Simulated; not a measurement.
Run report: Ga3P3N2, geometry relaxation (part 1 of 3)

The run: geometry relaxation of Ga3P3N2 (slab, 8 atoms in the cell). Method and program: DFT r2SCAN, scalar-relativistic, plane waves, PAW, no spin polarisation.

The structure derives from an entry of the Crystallography Open Database. The input holds or restrains some coordinates. Forces given for the steps count only the free coordinates. It belongs to a series of runs on one base structure; here: N2 put at a hollow P-P-P site. Figures and captions count atoms from 1; the log counts them from 0 in places.

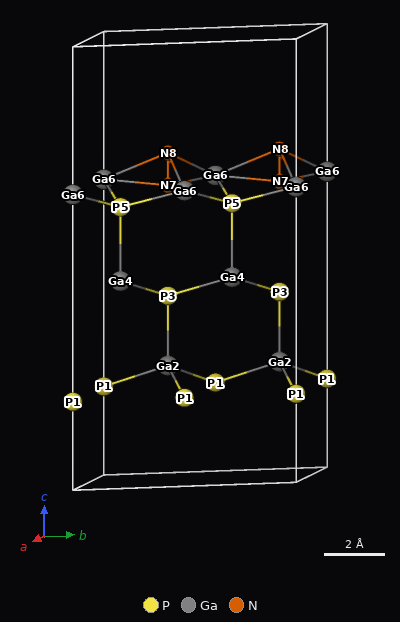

*The input geometry (ball-and-stick view of the 1 × 2 repeat of the cell, with the vacuum cut short, seen slightly off an axis; atoms are numbered from 1 in the order of the input). An atom can appear more than once, as a periodic image.*

**Key numbers**

```json
{"quantity": "outcome", "value": "converged under the restraints of the input"}
{"quantity": "electrons treated", "value": "64"}
{"quantity": "free energy", "value": "−14418.6518 eV"}
{"quantity": "work function, top face", "value": "4.03 eV"}
{"quantity": "work function, bottom face", "value": "6.43 eV"}
{"quantity": "Fermi energy", "value": "−0.189 eV"}
{"quantity": "gap on the k-point mesh", "value": "none (metallic)"}
{"quantity": "final volume", "value": "349.65 Å³"}
{"quantity": "work function (upper face)", "value": "4.03 eV"}
{"quantity": "largest force (length of the vector) at the end, held atoms and coordinates included", "value": "0.833 eV/Å"}
{"quantity": "hardware", "value": "2 threads of Intel Xeon @ 2.50GHz (Skylake/Cascade Lake), 192 GiB of memory available, shared host"}
{"quantity": "wall time", "value": "9.2 min (CPU time 18 min)"}
{"quantity": "peak memory", "value": "1.4 GiB"}
```

The electronic state found may not be the lowest one. Notes on the run: the exchange-correlation potential is rough where the density is thin.

**The input**
```yaml
crystal:
  lattice:
    - [3.8540855109, 0.0, 0.0]
    - [-1.9270427554, 3.3377359608, 0.0]
    - [0.0, 0.0, 27.180407195]
  atoms:
    - { symbol: P, position: [0.0, 0.0, 0.3127252634] }
    - { symbol: Ga, position: [0.3333333333, 0.6666666667, 0.3416693446] }
    - { symbol: P, position: [0.3333333333, 0.6666666667, 0.4285015879] }
    - { symbol: Ga, position: [0.6666666667, 0.3333333333, 0.4546160465] }
    - { symbol: P, position: [0.6666666667, 0.3333333333, 0.5466037282] }
    - { symbol: Ga, position: [0.0, 0.0, 0.5700452317] }
    - { symbol: "N", position: [0.3333333333, 0.6666666667, 0.5656302868] }
    - { symbol: "N", position: [0.3333333333, 0.6666666667, 0.606100615] }
basis:
  ecutwfc: 500
kpoints:
  mp_grid: { grid: [9, 9, 1] }
hamiltonian:
  xc: r2scan
scf:
  occupations: { method: gaussian, width: 0.05 }
output:
  forces: true
  eigenvalues: true
  write_density: true
  write_potential: true
  elf: true
  volumetric_format: npy
relax:
  adjacent_minimum: "off"
  f_tol: 0.03
  max_steps: 70
  constraints: [{ sites: [0, 1, 2] }]
efield:
  axis: 3
  dipole_correction: true
  ramp_width: 0.04
```

Command:
```bash
dft run input.yaml --threads 2 --pin off --max-ram 5120MiB --backend cpu --events-out ev --progress --plain --runs-dir out
```

**The program's output**
```
Engine: dft, x86_64-unknown-linux-gnu
Pseudopotentials: kind: paw
Pseudopotential: P, paw, valence charge 5, recommended cutoff 500 eV (meta_gga), P.paw
Pseudopotential: Ga, paw, valence charge 13, recommended cutoff 500 eV (meta_gga), Ga.paw
Pseudopotential: N, paw, valence charge 5, recommended cutoff 500 eV (meta_gga), N.paw
Functional definition: r2SCAN
  parameter k0 = 0.174
  parameter k1 = 0.065
  parameter a1 = 4.9479
  exchange = r2scan_x(k0 = k0, k1 = k1, a1 = a1)
  correlation = r2scan_c
Crystal: 8 atoms, lattice volume = 349.647 Å³
Basis set: ecut = 500 eV, 8757 PW (Γ), exchange–correlation on 120×120×800 points (64 copies of the dense FFT grid, shifted against one another)
Bands: 40, of which v1, the nominal top of the filled ones, is band 32 counted from 1 (31 counted from 0)
Symmetry: 6 space group operations
Space group: P3m1 (ITA 156), of the structure as read, at distance tolerance 7.0e-5 Å
k-points: 12 of 81 (time reversal used)
Non-local potential: P, projectors of the file, l = 0: 2, l = 1: 2, l = 2: 2
Non-local potential: Ga, projectors of the file, l = 0: 2, l = 1: 2, l = 2: 3, l = 3: 1
Non-local potential: N, projectors of the file, l = 0: 2, l = 1: 2, l = 2: 1
PAW form: soft (Blöchl's): semilocal exchange-correlation on the pseudo side does not see the compensation charge
PAW frozen core: P, regenerated for the run's functional (the file was generated under x = pbe(κ = 0.804, μ = 0.2195149727645171), c = pbe(β = 0.06672455060314922))
PAW frozen core: Ga, regenerated for the run's functional (the file was generated under x = pbe(κ = 0.804, μ = 0.2195149727645171), c = pbe(β = 0.06672455060314922))
PAW frozen core: N, regenerated for the run's functional (the file was generated under x = pbe(κ = 0.804, μ = 0.2195149727645171), c = pbe(β = 0.06672455060314922))
PAW one-centre angular grid: P, 302 points (default); XC on 160 Gauss nodes
PAW one-centre angular grid: Ga, 590 points (default); XC on 160 Gauss nodes
PAW one-centre angular grid: N, 302 points (default); XC on 160 Gauss nodes
Initial density: superposition of atomic densities (neutral atoms: chi_scale 0, normalization atom), corrected by the library's trained network
Initial wavefunctions: pseudopotential atomic-orbital guess
Functional: x = r2scan, c = r2scan; τ floored in thin density (d = 2e-4 eV/Å³)
SCF iter   1: F=—  HF=-14412.807251 eV  |F-HF|=—  |Δ(HF+E_count)|=         —  Δρ=1.22e-2  dr2=7.22e0  dr2_τ=4.62e-1  ethr=1.77e-3  p=0.101 e·Å  D=5.24e-2 V/Å  ΔV_dip=-1.42 eV  dr2_dipole=3.08e0  V_vac-E_F(+/−)=4.57/6.00 eV  ⟨swp⟩=8.8  Hψ=2596  notcnv=0  defer=12
efield: sawtooth ramp at fractional position 0.9394 (placed from the atoms, in the widest stretch of the axis that holds none; the zero of the levels goes with the place), width 0.0400; the density the first Hamiltonian is built on has a dipole p = 0.101 e·Å; the dipole correction subtracts the counter field D = 5.24e-2 V/Å, which shifts the + side's vacuum level by -1.42 eV against the − side's; the planar-averaged density in the ramp window peaks in size at 1.3e-5 e/Å³
preconditioner: auto → Resta (q_TF=auto, 2.056 Å⁻¹)  ε∞=2.2  [insulator: Δε(μ)=0.175 eV  Ē_g=14.110 eV  σ=0.050 eV  W_gap=0.98  n_scr=58 (ndim 8)  ℏωp=15.6 eV  f_vac=0.600  D(μ)=0.10/eV (n_scr^D=0)  ε∞_Penn≈2.2  vacuum switching on, ρ_ref=1.4e-2 e/Å³]
SCF iter   2: F=—  HF=-14442.526317 eV  |F-HF|=—  |Δ(HF+E_count)|=    2.97e1  Δρ=9.38e-2  dr2=9.41e2  dr2_τ=2.35e0  ethr=1.77e-3  p=0.890 e·Å  D=4.61e-1 V/Å  ΔV_dip=-12.52 eV  dr2_dipole=4.27e2  V_vac-E_F(+/−)=-0.62/11.89 eV  ⟨swp⟩=8.3  Hψ=1389  notcnv=0  defer=43  recentre
preconditioner: auto → LDOS  [insulator: Δε(μ)=0.054 eV  Ē_g=13.987 eV  σ=0.050 eV  W_gap=0.53  n_scr=58 (ndim 8)  ℏωp=15.6 eV  f_vac=0.600  D(μ)=4.25/eV (n_scr^D=12)  ε∞_Penn≈2.2  β→1.0]
SCF iter   3: F=—  HF=-14412.785720 eV  |F-HF|=—  |Δ(HF+E_count)|=    2.97e1  Δρ=1.00e-2  dr2=5.21e0  dr2_τ=3.70e-3  ethr=1.77e-3  p=0.128 e·Å  D=6.63e-2 V/Å  ΔV_dip=-1.80 eV  dr2_dipole=2.19e0  V_vac-E_F(+/−)=4.34/6.14 eV  ⟨swp⟩=5.2  Hψ=1323  notcnv=0  defer=32
SCF iter   4: F=—  HF=-14412.719351 eV  |F-HF|=—  |Δ(HF+E_count)|=   6.64e-2  Δρ=1.05e-2  dr2=6.04e0  dr2_τ=1.50e-2  ethr=1.77e-3  p=0.173 e·Å  D=8.95e-2 V/Å  ΔV_dip=-2.43 eV  dr2_dipole=2.68e0  V_vac-E_F(+/−)=4.06/6.49 eV  ⟨swp⟩=2.3  Hψ=593  notcnv=0  defer=38
SCF iter   5: F=—  HF=-14412.650193 eV  |F-HF|=—  |Δ(HF+E_count)|=   6.92e-2  Δρ=4.01e-3  dr2=1.93e-1  dr2_τ=8.46e-3  ethr=1.77e-3  p=0.178 e·Å  D=9.22e-2 V/Å  ΔV_dip=-2.51 eV  dr2_dipole=4.51e-2  V_vac-E_F(+/−)=3.72/6.23 eV  ⟨swp⟩=2.0  Hψ=527  notcnv=0  defer=38
SCF iter   6: F=—  HF=-14412.727480 eV  |F-HF|=—  |Δ(HF+E_count)|=   7.73e-2  Δρ=8.37e-3  dr2=4.27e0  dr2_τ=9.95e-3  ethr=3.01e-4  p=0.158 e·Å  D=8.16e-2 V/Å  ΔV_dip=-2.22 eV  dr2_dipole=1.74e0  V_vac-E_F(+/−)=3.76/5.97 eV  ⟨swp⟩=2.9  Hψ=600  notcnv=0  defer=38  recentre
SCF iter   7: F=—  HF=-14412.693921 eV  |F-HF|=—  |Δ(HF+E_count)|=   3.36e-2  Δρ=6.50e-3  dr2=2.33e0  dr2_τ=3.66e-3  ethr=3.01e-4  p=0.145 e·Å  D=7.48e-2 V/Å  ΔV_dip=-2.03 eV  dr2_dipole=9.62e-1  V_vac-E_F(+/−)=4.00/6.03 eV  ⟨swp⟩=1.5  Hψ=551  notcnv=0  defer=36
SCF iter   8: F=—  HF=-14412.659122 eV  |F-HF|=—  |Δ(HF+E_count)|=   3.48e-2  Δρ=3.27e-3  dr2=2.59e-1  dr2_τ=4.76e-4  ethr=3.01e-4  p=0.137 e·Å  D=7.09e-2 V/Å  ΔV_dip=-1.93 eV  dr2_dipole=9.75e-2  V_vac-E_F(+/−)=4.32/6.25 eV  ⟨swp⟩=2.1  Hψ=505  notcnv=0  defer=36
SCF iter   9: F=—  HF=-14412.650748 eV  |F-HF|=—  |Δ(HF+E_count)|=   8.37e-3  Δρ=1.76e-3  dr2=5.96e-2  dr2_τ=2.34e-4  ethr=3.01e-4  p=0.139 e·Å  D=7.18e-2 V/Å  ΔV_dip=-1.95 eV  dr2_dipole=1.95e-2  V_vac-E_F(+/−)=4.40/6.35 eV  ⟨swp⟩=1.0  Hψ=444  notcnv=0  defer=36
SCF iter  10: F=—  HF=-14412.647833 eV  |F-HF|=—  |Δ(HF+E_count)|=   2.91e-3  Δρ=3.78e-4  dr2=3.80e-3  dr2_τ=2.12e-5  ethr=9.31e-5  p=0.133 e·Å  D=6.90e-2 V/Å  ΔV_dip=-1.88 eV  dr2_dipole=1.97e-3  V_vac-E_F(+/−)=4.58/6.46 eV  ⟨swp⟩=2.0  Hψ=528  notcnv=0  defer=36
SCF iter  11: F=—  HF=-14412.647606 eV  |F-HF|=—  |Δ(HF+E_count)|=   2.28e-4  Δρ=2.13e-4  dr2=2.94e-4  dr2_τ=2.31e-6  ethr=5.94e-6  p=0.129 e·Å  D=6.67e-2 V/Å  ΔV_dip=-1.81 eV  dr2_dipole=1.89e-6  V_vac-E_F(+/−)=4.63/6.44 eV  ⟨swp⟩=1.8  Hψ=546  notcnv=0  defer=36
SCF iter  12: F=—  HF=-14412.647581 eV  |F-HF|=—  |Δ(HF+E_count)|=   2.45e-5  Δρ=1.44e-4  dr2=4.17e-4  dr2_τ=1.66e-6  ethr=4.59e-7  p=0.128 e·Å  D=6.61e-2 V/Å  ΔV_dip=-1.80 eV  dr2_dipole=1.76e-4  V_vac-E_F(+/−)=4.65/6.44 eV  ⟨swp⟩=2.2  Hψ=675  notcnv=0  defer=36
SCF iter  13: F=—  HF=-14412.647561 eV  |F-HF|=—  |Δ(HF+E_count)|=   1.99e-5  Δρ=7.18e-5  dr2=4.42e-5  dr2_τ=2.34e-7  ethr=4.59e-7  p=0.127 e·Å  D=6.55e-2 V/Å  ΔV_dip=-1.78 eV  dr2_dipole=7.74e-6  V_vac-E_F(+/−)=4.66/6.44 eV  ⟨swp⟩=1.2  Hψ=447  notcnv=0  defer=36
SCF iter  14: F=-14412.647549 eV  HF=-14412.647558 eV  |F-HF|=9.22e-6  |Δ(HF+E_count)|=   3.28e-6  Δρ=3.59e-5  dr2=1.02e-5  dr2_τ=1.10e-7  ethr=3.52e-8  p=0.126 e·Å  D=6.54e-2 V/Å  ΔV_dip=-1.78 eV  dr2_dipole=1.88e-6  V_vac-E_F(+/−)=4.66/6.44 eV  ⟨swp⟩=24.2  Hψ=6032  notcnv=0
SCF 1 converged in 14 iterations: F = -14412.647549 eV  dr2 = 1.02e-5
  greatest PAW one-centre occupation: 0.995 electrons in one spin orbital (limit 2), on the Ga atom at site 5 (counted from 0), in its partial waves of l = 2
relax step   1: F+E_penalty+E_count = -14412.64754866 eV  Δ(F+E_penalty+E_count) = +0.000e0 eV  max|allowed force component| = 7.721e0 eV/Å  Δτ_max = 0.0000 Å  (14 SCF iters, dr2 threshold 2.25e-5 eV, accepted)
Initial density: handed on by an earlier stage of this run
Initial wavefunctions: those handed on with the density
SCF iter   1: F=—  HF=-14413.696122 eV  |F-HF|=—  |Δ(HF+E_count)|=         —  Δρ=2.19e-2  dr2=6.81e0  dr2_τ=9.85e-1  ethr=3.10e-3  p=0.126 e·Å  D=6.54e-2 V/Å  ΔV_dip=-1.78 eV  dr2_dipole=2.58e0  V_vac-E_F(+/−)=4.41/6.19 eV  ⟨swp⟩=4.5  Hψ=1585  notcnv=0  defer=2
efield: sawtooth ramp at fractional position 0.9394 (handed on by an earlier solve), width 0.0400; the density the first Hamiltonian is built on has a dipole p = 0.126 e·Å; the dipole correction subtracts the counter field D = 6.54e-2 V/Å, which shifts the + side's vacuum level by -1.78 eV against the − side's; the planar-averaged density in the ramp window peaks in size at 4.0e-7 e/Å³
preconditioner: auto → LDOS  [insulator: Δε(μ)=0.050 eV  Ē_g=13.794 eV  σ=0.050 eV  W_gap=0.52  n_scr=58 (ndim 8)  ℏωp=15.6 eV  f_vac=0.594  D(μ)=0.87/eV (n_scr^D=4)  ε∞_Penn≈2.3  β→1.0]
SCF iter   2: F=—  HF=-14414.335524 eV  |F-HF|=—  |Δ(HF+E_count)|=   6.39e-1  Δρ=3.08e-2  dr2=6.66e1  dr2_τ=3.46e-1  ethr=3.10e-3  p=0.196 e·Å  D=1.01e-1 V/Å  ΔV_dip=-2.76 eV  dr2_dipole=2.99e1  V_vac-E_F(+/−)=4.15/6.91 eV  ⟨swp⟩=3.0  Hψ=823  notcnv=0  defer=37  recentre
SCF iter   3: F=—  HF=-14413.624919 eV  |F-HF|=—  |Δ(HF+E_count)|=   7.11e-1  Δρ=1.53e-2  dr2=5.13e0  dr2_τ=1.14e-2  ethr=3.10e-3  p=0.125 e·Å  D=6.47e-2 V/Å  ΔV_dip=-1.76 eV  dr2_dipole=2.07e0  V_vac-E_F(+/−)=4.48/6.23 eV  ⟨swp⟩=2.9  Hψ=680  notcnv=0  defer=31
SCF iter   4: F=—  HF=-14413.534461 eV  |F-HF|=—  |Δ(HF+E_count)|=   9.05e-2  Δρ=3.71e-3  dr2=1.07e-1  dr2_τ=5.40e-3  ethr=3.10e-3  p=0.138 e·Å  D=7.16e-2 V/Å  ΔV_dip=-1.95 eV  dr2_dipole=1.16e-2  V_vac-E_F(+/−)=4.52/6.47 eV  ⟨swp⟩=1.9  Hψ=569  notcnv=0  defer=33
SCF iter   5: F=—  HF=-14413.522231 eV  |F-HF|=—  |Δ(HF+E_count)|=   1.22e-2  Δρ=1.51e-3  dr2=2.75e-2  dr2_τ=9.47e-5  ethr=1.68e-4  p=0.137 e·Å  D=7.08e-2 V/Å  ΔV_dip=-1.92 eV  dr2_dipole=1.05e-2  V_vac-E_F(+/−)=4.53/6.46 eV  ⟨swp⟩=2.8  Hψ=959  notcnv=0  defer=34
SCF iter   6: F=—  HF=-14413.522608 eV  |F-HF|=—  |Δ(HF+E_count)|=   3.77e-4  Δρ=1.51e-3  dr2=1.36e-1  dr2_τ=3.56e-4  ethr=4.30e-5  p=0.138 e·Å  D=7.12e-2 V/Å  ΔV_dip=-1.94 eV  dr2_dipole=5.81e-2  V_vac-E_F(+/−)=4.56/6.50 eV  ⟨swp⟩=2.0  Hψ=672  notcnv=0  defer=34  recentre
SCF iter   7: F=—  HF=-14413.520520 eV  |F-HF|=—  |Δ(HF+E_count)|=   2.09e-3  Δρ=3.45e-4  dr2=2.90e-3  dr2_τ=1.02e-5  ethr=4.30e-5  p=0.138 e·Å  D=7.16e-2 V/Å  ΔV_dip=-1.95 eV  dr2_dipole=9.66e-4  V_vac-E_F(+/−)=4.55/6.49 eV  ⟨swp⟩=1.0  Hψ=465  notcnv=0  defer=34
SCF iter   8: F=—  HF=-14413.520470 eV  |F-HF|=—  |Δ(HF+E_count)|=   4.91e-5  Δρ=1.20e-4  dr2=1.16e-4  dr2_τ=8.01e-6  ethr=4.53e-6  p=0.138 e·Å  D=7.16e-2 V/Å  ΔV_dip=-1.95 eV  dr2_dipole=7.90e-6  V_vac-E_F(+/−)=4.55/6.50 eV  ⟨swp⟩=1.8  Hψ=504  notcnv=0  defer=34
SCF iter   9: F=-14413.520470 eV  HF=-14413.520484 eV  |F-HF|=1.42e-5  |Δ(HF+E_count)|=   1.40e-5  Δρ=6.45e-5  dr2=2.76e-5  dr2_τ=2.80e-7  ethr=1.56e-7  p=0.138 e·Å  D=7.15e-2 V/Å  ΔV_dip=-1.94 eV  dr2_dipole=2.92e-6  V_vac-E_F(+/−)=4.55/6.49 eV  ⟨swp⟩=21.7  Hψ=5898  notcnv=0
SCF 2 converged in 9 iterations: F = -14413.520470 eV  dr2 = 2.76e-5
  Residual-converged pass: ⟨swp⟩=1.3  Hψ=532  notcnv=0  max |occ|·‖R‖ = 7.0e-9 eV (tolerance 1.0e-8 eV)  dr2=2.76e-5  dr2_τ=2.80e-7  dr2_onsite=8.32e-7  max |Δocc| = 3.4e-11
relax step   2: F+E_penalty+E_count = -14413.52047023 eV  Δ(F+E_penalty+E_count) = -8.729e-1 eV  max|allowed force component| = 1.914e0 eV/Å  Δτ_max = 0.1945 Å  (9 SCF iters, dr2 threshold 1.00e-4 eV, accepted)
[... from here on the SCF iterations and repeated set-up lines of each step are left out, up to the last step ...]
SCF 3 converged in 10 iterations: F = -14414.491755 eV  dr2 = 2.06e-5
relax step   3: F+E_penalty+E_count = -14414.49175550 eV  Δ(F+E_penalty+E_count) = -9.713e-1 eV  max|allowed force component| = 4.006e0 eV/Å  Δτ_max = 0.1952 Å  (10 SCF iters, dr2 threshold 1.00e-4 eV, accepted)
SCF 4 converged in 7 iterations: F = -14415.607590 eV  dr2 = 6.97e-5
relax step   4: F+E_penalty+E_count = -14415.60758969 eV  Δ(F+E_penalty+E_count) = -1.116e0 eV  max|allowed force component| = 6.559e0 eV/Å  Δτ_max = 0.1957 Å  (7 SCF iters, dr2 threshold 1.00e-4 eV, accepted)
SCF 5 converged in 8 iterations: F = -14416.672256 eV  dr2 = 5.09e-5
relax step   5: F+E_penalty+E_count = -14416.67225608 eV  Δ(F+E_penalty+E_count) = -1.065e0 eV  max|allowed force component| = 4.909e0 eV/Å  Δτ_max = 0.1950 Å  (8 SCF iters, dr2 threshold 1.00e-4 eV, accepted)
SCF 6 converged in 10 iterations: F = -14417.314294 eV  dr2 = 2.42e-5
```
